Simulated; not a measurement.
# H_i (antibonding, by C) (+1) in a 128-atom cell of C (Fd-3m)

One charge state (+1) of a hydrogen interstitial in C (Fd-3m), run in a cell of 128 host atoms with 1 H put in.

Calculated with an electronic-structure code; plane-wave PAW DFT, PBEsol; relaxation and single points of a defect supercell at fixed charge in a uniform background.

**1. Set-up**

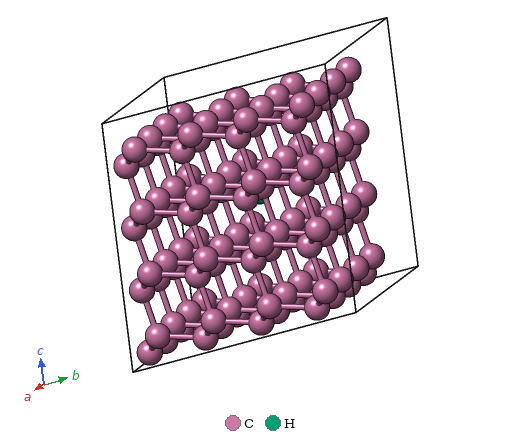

The cell as given, slightly off an axis (carbon pink, hydrogen teal). H lies hidden behind other atoms in this view.

The cell holds 129 atoms: 128 C and 1 H. Its edges and angles: a = 10.052 Å, b = 10.052 Å, c = 10.052 Å, α = 60.0°, β = 60.0°, γ = 60.0°. It derives from C (space group Fd-3m). Nearest the centre at fractional (0.634, 0.455, 0.455): H129 at 0.00 Å, C85 at 1.10 Å, C86 at 1.57 Å, C84 at 1.57 Å, C78 at 1.57 Å, C117 at 1.74 Å, C115 at 1.74 Å, C109 at 1.74 Å. The cell carries charge +1.

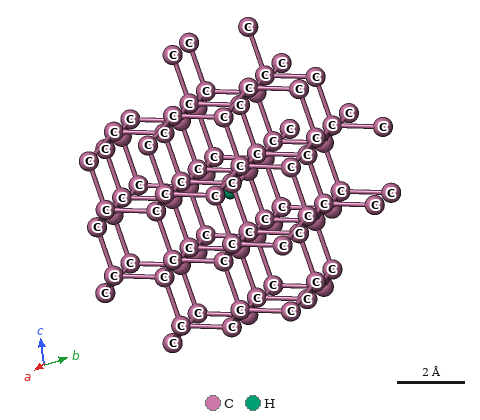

The atoms within 5 Å of the centre.

Known beforehand: the electronic dielectric constant, 5.87, and the static one, 5.87, from a response run on this crystal (DFPT, PBEsol) at that run's own cell.

The cell's shortest repeat is 10.1 Å.

**2. Geometry, PBEsol**

Random displacements of about 0.05 Å break the site symmetry at the start, so that the relaxation can reach a distorted minimum if there is one. Forces are taken at one point at (¼, ¼, ¼). The cell holds 1 electron fewer than the neutral one, with a uniform background that keeps it neutral on the whole.

qp1.relax/input.yaml

```yaml
crystal:
  lattice:
    - [0.0, 7.10752372, 7.10752372]
    - [7.10752372, 0.0, 7.10752372]
    - [7.10752372, 7.10752372, 0.0]
  atoms:
    - { symbol: C, position: [0.0, 0.0, 0.0] }
    - { symbol: C, position: [0.0625, 0.0625, 0.0625] }
[... 8 atom lines left out ...]
    - { symbol: C, position: [0.0, 0.25, 0.25] }
    - { symbol: C, position: [0.0625, 0.3125, 0.3125] }
    - { symbol: C, position: [0.0, 0.25, 0.5] }
[... 5 atom lines left out ...]
    - { symbol: C, position: [0.0, 0.5, 0.25] }
[... 26 atom lines left out ...]
    - { symbol: C, position: [0.3125, 0.3125, 0.5625] }
[... 1 atom line left out ...]
    - { symbol: C, position: [0.3125, 0.3125, 0.8125] }
[... 3 atom lines left out ...]
    - { symbol: C, position: [0.3125, 0.5625, 0.3125] }
    - { symbol: C, position: [0.25, 0.5, 0.5] }
    - { symbol: C, position: [0.3125, 0.5625, 0.5625] }
    - { symbol: C, position: [0.25, 0.5, 0.75] }
    - { symbol: C, position: [0.3125, 0.5625, 0.8125] }
[... 3 atom lines left out ...]
    - { symbol: C, position: [0.3125, 0.8125, 0.3125] }
    - { symbol: C, position: [0.25, 0.75, 0.5] }
    - { symbol: C, position: [0.3125, 0.8125, 0.5625] }
[... 7 atom lines left out ...]
    - { symbol: C, position: [0.5625, 0.0625, 0.5625] }
[... 1 atom line left out ...]
    - { symbol: C, position: [0.5625, 0.0625, 0.8125] }
[... 3 atom lines left out ...]
    - { symbol: C, position: [0.5625, 0.3125, 0.3125] }
    - { symbol: C, position: [0.5, 0.25, 0.5] }
    - { symbol: C, position: [0.5625, 0.3125, 0.5625] }
    - { symbol: C, position: [0.5, 0.25, 0.75] }
    - { symbol: C, position: [0.5625, 0.3125, 0.8125] }
[... 2 atom lines left out ...]
    - { symbol: C, position: [0.5, 0.5, 0.25] }
    - { symbol: C, position: [0.5625, 0.5625, 0.3125] }
    - { symbol: C, position: [0.5, 0.5, 0.5] }
    - { symbol: C, position: [0.5625, 0.5625, 0.5625] }
    - { symbol: C, position: [0.5, 0.5, 0.75] }
    - { symbol: C, position: [0.5625, 0.5625, 0.8125] }
[... 1 atom line left out ...]
    - { symbol: C, position: [0.5625, 0.8125, 0.0625] }
    - { symbol: C, position: [0.5, 0.75, 0.25] }
    - { symbol: C, position: [0.5625, 0.8125, 0.3125] }
    - { symbol: C, position: [0.5, 0.75, 0.5] }
    - { symbol: C, position: [0.5625, 0.8125, 0.5625] }
[... 7 atom lines left out ...]
    - { symbol: C, position: [0.8125, 0.0625, 0.5625] }
[... 4 atom lines left out ...]
    - { symbol: C, position: [0.75, 0.25, 0.25] }
    - { symbol: C, position: [0.8125, 0.3125, 0.3125] }
    - { symbol: C, position: [0.75, 0.25, 0.5] }
    - { symbol: C, position: [0.8125, 0.3125, 0.5625] }
    - { symbol: C, position: [0.75, 0.25, 0.75] }
[... 2 atom lines left out ...]
    - { symbol: C, position: [0.8125, 0.5625, 0.0625] }
    - { symbol: C, position: [0.75, 0.5, 0.25] }
    - { symbol: C, position: [0.8125, 0.5625, 0.3125] }
    - { symbol: C, position: [0.75, 0.5, 0.5] }
    - { symbol: C, position: [0.8125, 0.5625, 0.5625] }
[... 4 atom lines left out ...]
    - { symbol: C, position: [0.75, 0.75, 0.25] }
[... 5 atom lines left out ...]
    - { symbol: H, position: [0.634029, 0.455324, 0.455324] }
  host:
    repeats: [4, 4, 4]
    atoms:
      - { symbol: C, position: [0.0, 0.0, 0.0] }
      - { symbol: C, position: [0.25, 0.25, 0.25] }
total_charge: 1
basis:
  ecutwfc: 420
  xc_grid: 2
hamiltonian:
  xc: pbesol
  pseudopotentials: { kind: paw, paw: { folder: soft_1 }, xc_functional: pbe }
kpoints:
  mp_grid: { grid: [1, 1, 1], shift: [0.25, 0.25, 0.25] }
scf:
  occupations: { method: fixed }
  max_iter: 60
output:
  forces: true
  charged_corrections:
    epsilon: 5.87
    static_epsilon: 5.87
    defect_position: [0.634029, 0.455324, 0.455324]
relax:
  f_tol: 0.02
  max_steps: 80
  random_displacement: { amplitude: 0.05, seed: 638 }
checkpoint:
  write: "../qp1.relax.run"
  compress: false
  write_wavefunctions: true
  write_every: 100000
```

On the command line:

```console
> dft run input.yaml --threads 4 --pin off --max-ram 7536MiB --backend cpu --events-out ev --progress --plain --runs-dir out
```

Numbers of over 12 decimals in the logs are rounded to 6 here.

Log:

```text
[... repeated set-up lines and file paths are left out, and long positions are rounded to six places ...]
Engine: dft, aarch64-unknown-linux-gnu
Pseudopotentials: kind: paw
Pseudopotential: C, paw, valence charge 4, recommended cutoff 420 eV (normal), soft_1/C.paw
Pseudopotential: H, paw, valence charge 1, recommended cutoff 420 eV (normal), soft_1/H.paw
Functional definition: PBEsol
  exchange = pbesol_x
  correlation = pbesol_c
Crystal: 129 atoms, lattice volume = 718.100 Å³
Basis set: ecut = 420 eV, 14163 PW (Γ), exchange–correlation on 144×144×144 points (8 copies of the dense FFT grid, shifted against one another)
Bands: 385, of which v1, the nominal top of the filled ones, is band 256 counted from 1 (255 counted from 0)
Symmetry: 1 space group operations
k-points: 1
Non-local potential: C, projectors of the file, l = 0: 2, l = 1: 2, l = 2: 1
Non-local potential: H, projectors of the file, l = 0: 2, l = 1: 1
PAW form: soft (Blöchl's): semilocal exchange-correlation on the pseudo side does not see the compensation charge
PAW frozen core: C, regenerated for the run's functional, and the local potential with it (the file was generated under x = pbe(κ = 0.804, μ = 0.219515), c = pbe(β = 0.066725))
PAW one-centre angular grid: C, 110 points (default); XC on 64 Gauss nodes
PAW one-centre angular grid: H, 110 points (default); XC on 64 Gauss nodes
Initial density: superposition of atomic densities (chi_scale 0.1, normalization cell, long waves kept (reshape's long-wave potential 0.04 eV rms))
Initial wavefunctions: pseudopotential atomic-orbital guess
Functional: x = pbesol(κ = 0.804, μ = 0.123457), c = pbesol(β = 0.046)
SCF iter   1: F=—  HF=-31626.337126 eV  |F-HF|=—  |Δ(HF+E_count)|=         —  Δρ=1.41e-1  dr2=1.01e2  ethr=3.10e-3  ⟨swp⟩=4.0  Hψ=1305  notcnv=0  defer=123
preconditioner: auto → Resta (q_TF=auto, 2.579 Å⁻¹)  ε∞=4.3  [insulator: Δε(μ)=3.274 eV  Ē_g=17.251 eV  n_scr=180 (ndim 8)  ℏωp=31.4 eV  f_vac=0.000  ε∞_Penn≈4.3]
SCF iter   2: F=—  HF=-31598.760250 eV  |F-HF|=—  |Δ(HF+E_count)|=    2.76e1  Δρ=7.65e-2  dr2=3.04e1  ethr=3.10e-3  ⟨swp⟩=3.0  Hψ=655  notcnv=0  defer=124
SCF iter   3: F=—  HF=-31587.023249 eV  |F-HF|=—  |Δ(HF+E_count)|=    1.17e1  Δρ=6.45e-3  dr2=1.39e-1  ethr=3.10e-3  ⟨swp⟩=3.0  Hψ=523  notcnv=0  defer=127
SCF iter   4: F=—  HF=-31587.127499 eV  |F-HF|=—  |Δ(HF+E_count)|=   1.04e-1  Δρ=1.85e-3  dr2=1.87e-2  ethr=2.71e-5  ⟨swp⟩=3.0  Hψ=594  notcnv=0  defer=127
SCF iter   5: F=—  HF=-31587.129860 eV  |F-HF|=—  |Δ(HF+E_count)|=   2.36e-3  Δρ=2.91e-4  dr2=3.33e-4  ethr=3.65e-6  ⟨swp⟩=2.0  Hψ=519  notcnv=0  defer=127
SCF iter   6: F=—  HF=-31587.129474 eV  |F-HF|=—  |Δ(HF+E_count)|=   3.86e-4  Δρ=6.59e-5  dr2=1.74e-5  ethr=6.51e-8  ⟨swp⟩=2.0  Hψ=517  notcnv=0  defer=125
SCF iter   7: F=-31587.129481 eV  HF=-31587.129482 eV  |F-HF|=5.91e-7  |Δ(HF+E_count)|=   7.55e-6  Δρ=1.51e-5  dr2=1.23e-6  ethr=1.95e-9  ⟨swp⟩=4.0  Hψ=943  notcnv=0
SCF 1 converged in 7 iterations: F = -31587.129481 eV  dr2 = 1.23e-6
  greatest PAW one-centre occupation: 0.656 electrons in one spin orbital (limit 2), on the C atom at site 2 (counted from 0), in its partial waves of l = 0
relax step   1: F+E_penalty+E_count = -31587.12948142 eV  Δ(F+E_penalty+E_count) = +0.000e0 eV  max|allowed force component| = 3.588e0 eV/Å  Δτ_max = 0.0000 Å  (7 SCF iters, dr2 threshold 1.00e-5 eV, accepted)
[... the SCF cycles and remarks between the steps are left out from here to the last step ...]
relax step   2: F+E_penalty+E_count = -31593.14237518 eV  Δ(F+E_penalty+E_count) = -6.013e0 eV  max|allowed force component| = 1.996e0 eV/Å  Δτ_max = 0.0711 Å  (5 SCF iters, dr2 threshold 1.00e-4 eV, accepted)
relax step   3: F+E_penalty+E_count = -31594.55263203 eV  Δ(F+E_penalty+E_count) = -1.410e0 eV  max|allowed force component| = 8.573e-1 eV/Å  Δτ_max = 0.2000 Å  (5 SCF iters, dr2 threshold 1.00e-4 eV, accepted)
relax step   4: F+E_penalty+E_count = -31594.85673608 eV  Δ(F+E_penalty+E_count) = -3.041e-1 eV  max|allowed force component| = 1.072e0 eV/Å  Δτ_max = 0.2000 Å  (5 SCF iters, dr2 threshold 1.00e-4 eV, accepted)
relax step   5: F+E_penalty+E_count = -31594.81957428 eV  Δ(F+E_penalty+E_count) = +3.716e-2 eV  max|allowed force component| = 2.938e0 eV/Å  Δτ_max = 0.1931 Å  (5 SCF iters, dr2 threshold 1.00e-4 eV, rejected (line search))
relax step   6: F+E_penalty+E_count = -31594.96602787 eV  Δ(F+E_penalty+E_count) = -1.093e-1 eV  max|allowed force component| = 3.409e-1 eV/Å  Δτ_max = 0.0965 Å  (6 SCF iters, accepted)
relax step   7: F+E_penalty+E_count = -31595.00122285 eV  Δ(F+E_penalty+E_count) = -3.519e-2 eV  max|allowed force component| = 4.357e-1 eV/Å  Δτ_max = 0.1000 Å  (5 SCF iters, dr2 threshold 1.18e-5 eV, accepted)
relax step   8: F+E_penalty+E_count = -31595.00014585 eV  Δ(F+E_penalty+E_count) = +1.077e-3 eV  max|allowed force component| = 7.869e-1 eV/Å  Δτ_max = 0.1015 Å  (4 SCF iters, dr2 threshold 1.92e-5 eV, rejected (line search))
relax step   9: F+E_penalty+E_count = -31595.01665829 eV  Δ(F+E_penalty+E_count) = -1.544e-2 eV  max|allowed force component| = 1.050e-1 eV/Å  Δτ_max = 0.0508 Å  (6 SCF iters, accepted)
relax step  10: F+E_penalty+E_count = -31595.02043148 eV  Δ(F+E_penalty+E_count) = -3.773e-3 eV  max|allowed force component| = 4.075e-2 eV/Å  Δτ_max = 0.0750 Å  (5 SCF iters, dr2 threshold 6.90e-7 eV, accepted)
relax step  11: F+E_penalty+E_count = -31595.02065769 eV  Δ(F+E_penalty+E_count) = -2.262e-4 eV  max|allowed force component| = 7.827e-2 eV/Å  Δτ_max = 0.0576 Å  (5 SCF iters, accepted)
relax step  12: F+E_penalty+E_count = -31595.02467198 eV  Δ(F+E_penalty+E_count) = -4.014e-3 eV  max|allowed force component| = 3.655e-2 eV/Å  Δτ_max = 0.1414 Å  (5 SCF iters, dr2 threshold 9.22e-7 eV, accepted)
relax step  13: F+E_penalty+E_count = -31595.01070509 eV  Δ(F+E_penalty+E_count) = +1.397e-2 eV  max|allowed force component| = 5.805e-1 eV/Å  Δτ_max = 0.1596 Å  (6 SCF iters, rejected (line search))
relax step  14: F+E_penalty+E_count = -31595.02513221 eV  Δ(F+E_penalty+E_count) = -4.602e-4 eV  max|allowed force component| = 3.740e-2 eV/Å  Δτ_max = 0.0460 Å  (6 SCF iters, accepted)
SCF iter   1: F=—  HF=-31595.026296 eV  |F-HF|=—  |Δ(HF+E_count)|=         —  Δρ=3.16e-4  dr2=2.88e-4  ethr=4.97e-7  ⟨swp⟩=5.0  Hψ=728  notcnv=0  defer=127
SCF iter   2: F=—  HF=-31595.026254 eV  |F-HF|=—  |Δ(HF+E_count)|=   4.16e-5  Δρ=1.70e-4  dr2=7.89e-5  ethr=5.63e-8  ⟨swp⟩=2.0  Hψ=394  notcnv=0  defer=125
SCF iter   3: F=—  HF=-31595.025528 eV  |F-HF|=—  |Δ(HF+E_count)|=   7.26e-4  Δρ=1.39e-5  dr2=1.16e-6  ethr=1.54e-8  ⟨swp⟩=2.0  Hψ=519  notcnv=0  defer=122
SCF iter   4: F=-31595.025528 eV  HF=-31595.025528 eV  |F-HF|=1.11e-9  |Δ(HF+E_count)|=   2.78e-7  Δρ=3.31e-6  dr2=4.06e-8  ethr=1.95e-11  ⟨swp⟩=4.0  Hψ=1040  notcnv=0
SCF 15 converged in 4 iterations: F = -31595.025528 eV  dr2 = 4.06e-8
relax step  15: F+E_penalty+E_count = -31595.02552783 eV  Δ(F+E_penalty+E_count) = -3.956e-4 eV  max|allowed force component| = 9.909e-3 eV/Å  Δτ_max = 0.0142 Å  (4 SCF iters, accepted)
NSCF: frozen V_eff on 1 k-points
the band table was solved once a step of the walk had ended and its energy, with any forces and stress, was formed, with the checks that follow a solve (1751 applications of the Hamiltonian). They found nothing against the state; [...]
SCF converged after 4 iterations
Free energy (F): -31595.025528 eV
Harris-Foulkes:  -31595.025528 eV  (|F-HF|=1.11e-9)
Internal energy: -31595.025528 eV  (E = F + TS)
E sigma→0 (E₀):  -31595.025528 eV
Fermi energy:    13.343206 eV
--- Per-component energies (eV) ---
  E_band       = 2284.464670
  E_kinetic    = 11536.236048
  E_local      = -6984.424340  (includes V_loc(G=0)·N_el)
  E_nonlocal   = 2938.160960
  E_hartree    = 1661.979249
  E_xc         = -6075.746347
  E_vxc        = -7527.409697  (∫ρ·V_xc dr)
  E_paw        = -12299.912433  (= ΣΔE_a)
  E_vpaw       = -1002.058650  (= ΣTr[D̂ρ^β])
  E_aug_tail   = 0.001527  (compensation charges beyond the density's cutoff)
  E_ewald      = -22374.021053
  E_core_change = 2.700862  (= ΣΔE_core)
  E_smearing   = -0.000000  (= −TS)
  E_closure    = -0.000000  (closes the sum)
  E_deformation_potential = 21.851357  (in the stress; not in F)
  Σ components = -31595.025528   (vs F -31595.025528, Δ=0.00e0)
--- Forces (eV/Å), atoms counted from 1 ---
  atom   1  C     -0.00026527     0.00033734     0.00233733
  atom   2  C      0.00017617    -0.00098913    -0.00221196
  [... 75 atoms left out ...]
  atom  78  C      0.00109918     0.00068610    -0.00600208
  [... 5 atoms left out ...]
  atom  84  C      0.00012299     0.00063002    -0.00435205
  atom  85  C      0.00024723     0.00415136    -0.00097495
  atom  86  C     -0.00640547    -0.00469747    -0.00029941
  [... 22 atoms left out ...]
  atom 109  C     -0.00097571     0.00270259     0.00656916
  atom 110  C      0.00026762    -0.00283295    -0.00577845
  [... 4 atoms left out ...]
  atom 115  C     -0.00189795     0.00157999     0.00830691
  atom 116  C      0.00290053    -0.00239296    -0.00750736
  atom 117  C     -0.00546647     0.00397293     0.00783985
  [... 11 atoms left out ...]
  atom 129  H      0.00050178     0.00070910    -0.00120306
  max |Σ_I F_I| component: 1.38e-4 eV/Å
--- Charged-cell corrections in eV (Makov–Payne, q = +1.000 e, ε = 5.870) ---
  F (periodic)     = -31595.025528  (uncorrected; the corrections below are reported, never added to it)
  E_corr1          = +0.395605  (monopole, q²α_M/2εL)
  F Makov-Payne    = -31594.629923  (F + E_corr1; no measured alignment; for a localised charge, not one spread in a band: unchecked)
  no potential alignment in this run, which stands beside a crystal: run the host's input off dft write-host-input, and read the two finished runs by dft place-levels (neither reads a slab, a wire or a sheet, whose cell leaves a vacuum)
--- Band table (eV) ---
  k-point 0: bands = ["-8.1586", "-7.3268", "-6.8749", "-6.5838", [... 377 left out ...] "24.4569", "24.4779", "24.5380", "24.5688"]
--- Relaxed structure (15 steps of the walk, 12 accepted, 0 SCFs on fresh bases) ---
  F+E_penalty+E_count = -31595.02552783 eV   max|allowed force component| = 9.909e-3 eV/Å
  atoms:
    - { symbol: C, position: [0.001267, -0.000239, -0.001240] }
    - { symbol: C, position: [0.063812, 0.062305, 0.061302] }
    [... 75 atoms left out ...]
    - { symbol: C, position: [0.562183, 0.306357, 0.560566] }
    [... 5 atoms left out ...]
    - { symbol: C, position: [0.562880, 0.562332, 0.307710] }
    - { symbol: C, position: [0.491526, 0.493198, 0.489547] }
    - { symbol: C, position: [0.570338, 0.572063, 0.570551] }
    [... 22 atoms left out ...]
    - { symbol: C, position: [0.751201, 0.249417, 0.497980] }
    - { symbol: C, position: [0.814167, 0.312364, 0.562089] }
    [... 4 atoms left out ...]
    - { symbol: C, position: [0.750936, 0.499223, 0.249541] }
    - { symbol: C, position: [0.813821, 0.563256, 0.311561] }
    - { symbol: C, position: [0.757242, 0.501400, 0.499509] }
    [... 11 atoms left out ...]
    - { symbol: H, position: [0.593741, 0.470409, 0.529491] }
```

The job ended after 2.7 min (4 threads of Arm Neoverse V2, shared host; peak memory 1.8 GiB; 9.9 min of CPU time).

Relaxation path:

```csv
step,energy less that of the first step (eV),largest force component (eV/Å)
1,0.0000,3.5880
2,-6.0129,1.9962
3,-7.4232,0.8573
4,-7.7273,1.0720
5,-7.6901,2.9380
6,-7.8365,0.3409
7,-7.8717,0.4357
8,-7.8707,0.7869
9,-7.8872,0.1050
10,-7.8910,0.0407
11,-7.8912,0.0783
12,-7.8952,0.0366
13,-7.8812,0.5805
14,-7.8957,0.0374
15,-7.8960,0.0099
```

Relaxation steps 5, 8, 13 were tried and not accepted.

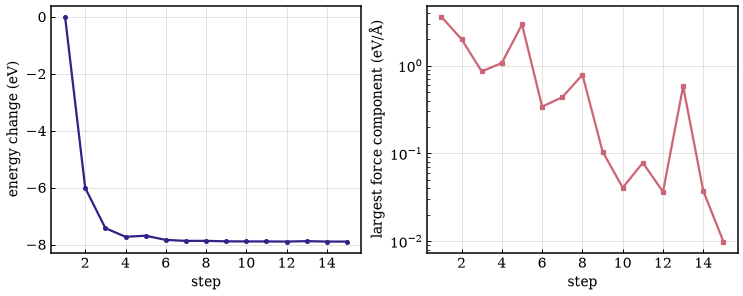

Energy and largest force along the relaxation.

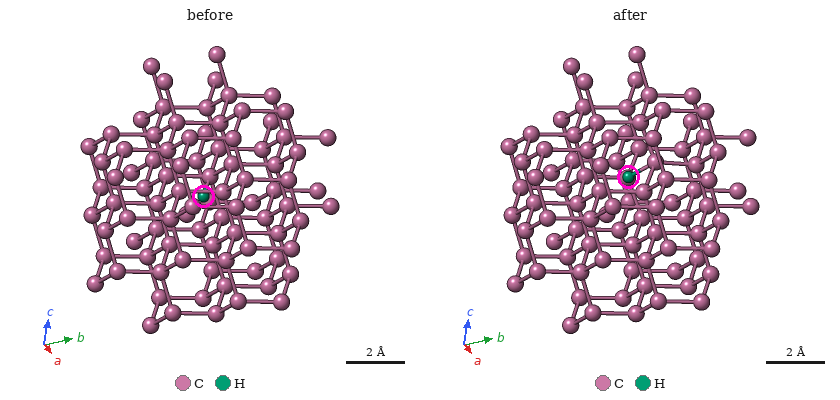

Before and after: the atoms that start within 5 Å of the centre. H129, which moves most, is ringed if it is among them.

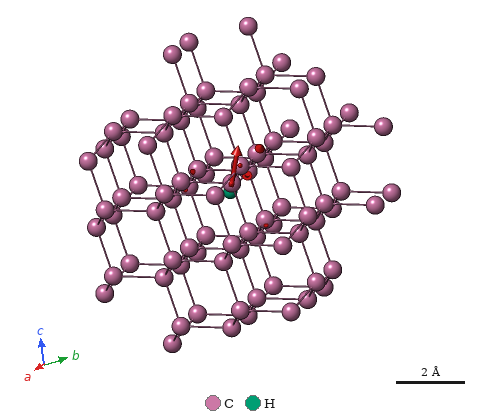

Displacements in the relaxation from the typed sites near the centre, exaggerated, the mean shift taken out; the longest in the cell stands for 0.71 Å.

The atoms that moved most (Å, from the sites as typed, ahead of the random displacement, the mean shift of all atoms taken out):

```
atom      dx      dy      dz  length
H129   0.640   0.238  -0.185   0.707
 C85  -0.117  -0.137  -0.115   0.214
 C86   0.130   0.111   0.117   0.207
 C78  -0.052  -0.018  -0.052   0.076
C117   0.012   0.046   0.055   0.073
 C77  -0.037  -0.018  -0.030   0.051
C118   0.011   0.030   0.033   0.046
 C84  -0.030  -0.034  -0.005   0.045
```

The largest force component ends at 0.0099 eV/Å, within the tolerance of 0.02 eV/Å. The energy fell by 7.90 eV, counted from the randomly displaced start.

Neighbours of H129 at the end:

| atom | distance (Å) |
| --- | --- |
| C86 | 1.164 |
| C85 | 1.164 |
| C117 | 1.677 |
| C78 | 1.681 |
| C110 | 2.056 |
| C109 | 2.056 |
| C84 | 2.065 |
| C87 | 2.071 |

Among the atoms that came to bonding distance: C86–H129 1.16 Å (from 1.57).

(Continued in part 2 of 2.)

[Logs are printed without paths, hosts, clocks, repeated set-up lines and the standing remarks that a program may print on its own settings, such as how far it seeks lower states.]

[Hosts, paths, dates, database ids (printed as entryN), source tags and the programs' standing remarks are cut or masked in the printed files.]

[A defect's name tells the site on which it was built; relaxed atoms can leave that site.]

[For some hosts the program warned that the k-mesh of the response run may be too coarse for force constants and the static dielectric constant; such warnings are not shown here.]
